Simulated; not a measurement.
# MnS: what the fields show

Input file:

```
crystal:
  lattice:
    - [0.0, 2.6045, 2.6045]
    - [2.6045, 0.0, 2.6045]
    - [2.6045, 2.6045, 0.0]
  atoms:
    - { symbol: Mn, position: [0.0, 0.0, 0.0], spin: 4.0 }
    - { symbol: S, position: [0.5, 0.5, 0.5] }
hamiltonian:
  xc: b3lyp5
  pseudopotentials: { kind: paw }
magnetization:
  spin_polarized: true
kpoints:
  mp_grid: { grid: [5, 5, 5] }
scf:
  occupations: { method: fermi_dirac, width: 0.05 }
output:
  forces: true
  stress: true
  eigenvalues: true
  write_density: true
  write_potential: true
  elf: true
  volumetric_format: npy
```

Command:

```sh
dft run input.yaml --threads 2 --pin off --max-ram 5632MiB --backend cpu --events-out ev --progress --plain --runs-dir out
```

Below, planes, directions and counts refer to the conventional cell (a = 5.21 Å, b = 5.21 Å, c = 5.21 Å, α = 90.00°, β = 90.00°, γ = 90.00°).

Space group Fm-3m; computed pressure about 6 GPa in this cell; spin-polarised.

Computed with an electronic-structure code, Kohn-Sham DFT of a periodic cell, B3LYP5, built-in PAW.

The density is the valence pseudo-density of a PAW calculation; it isn't the true density close to the nuclei.

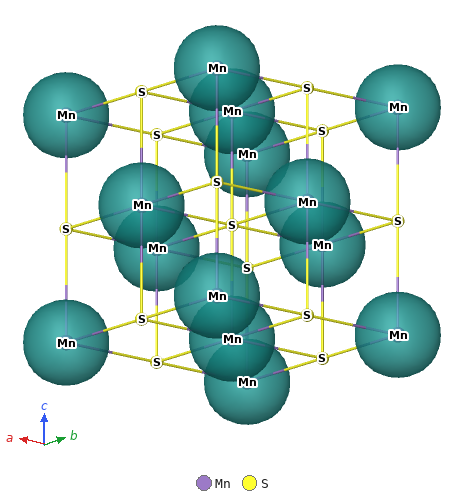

Figure 1. Isosurfaces of the spin density at +0.2 (teal) and −0.2 e/Å³ (pink), seen at an oblique angle. Sticks mark near contacts.

Which atoms carry the moments, and with what signs?

The spin density sits on Mn: +4.5 μB (×4) in one cell of 8 atoms, with smaller moments on S (up to +0.20 μB): parallel moments, as they must be, since the calculation's own cell holds one magnetic site. The cell of the calculation (2 atoms) carries 5.0 μB of net spin moment. Only one sign reaches the isovalue.

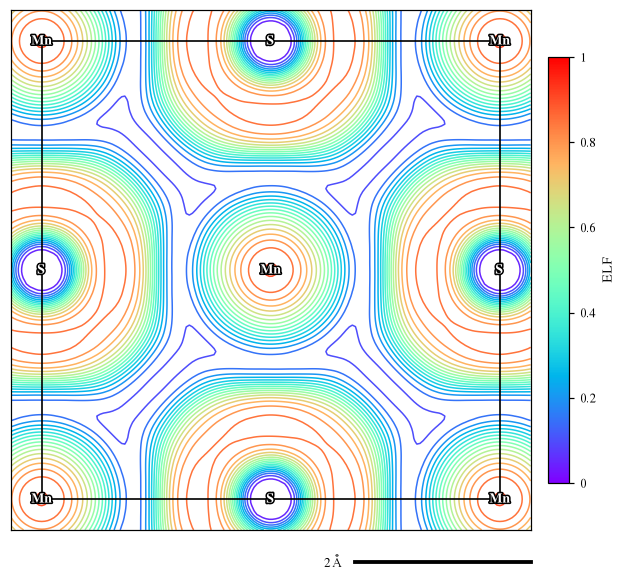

Figure 2. ELF on the (001) plane of the conventional cell.

Interpret the plot.

- Atoms in the plane: Mn and S.
- Mn–S (2.60 Å): the ELF peaks at about 0.85 in the valence shell of S, 0.8 Å from its nucleus, and is about 0.40 at the midpoint.
- The features right at Mn lie inside the PAW spheres, where the map follows smoothed inner orbitals and isn't to be read closely.

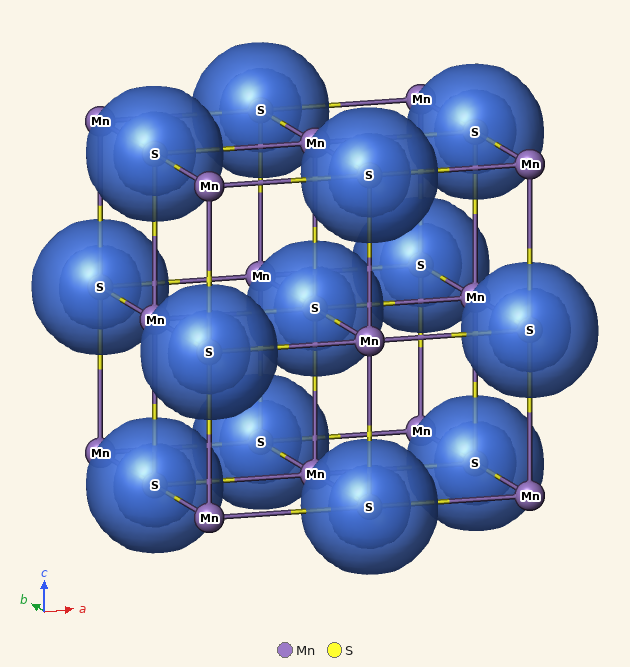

Figure 3. Isosurface of the electron localisation function at 0.8 (blue), seen slightly off an axis. Only the valence region is drawn (cores and ρ < 0.01 e/Å³ removed). Sticks mark near contacts.

What do the ELF domains correspond to?

The surface consists of four regions wrapped around S (the valence shell of each), counted in one cell of 8 atoms. Any copies at cell faces, edges or corners count once.

Does the calculation give a band gap?

It is gapped, with a Kohn–Sham gap of 1.3 eV on the k-point mesh (the band edges may lie off the mesh, which would make the gap smaller).

Cost: the B3LYP5 single point behind this (2 atoms in its input) took 18 s on 2 threads of Arm Neoverse V2, with a peak memory of 0.71 GiB. The host was shared, so the time is rough. The program was a development build.
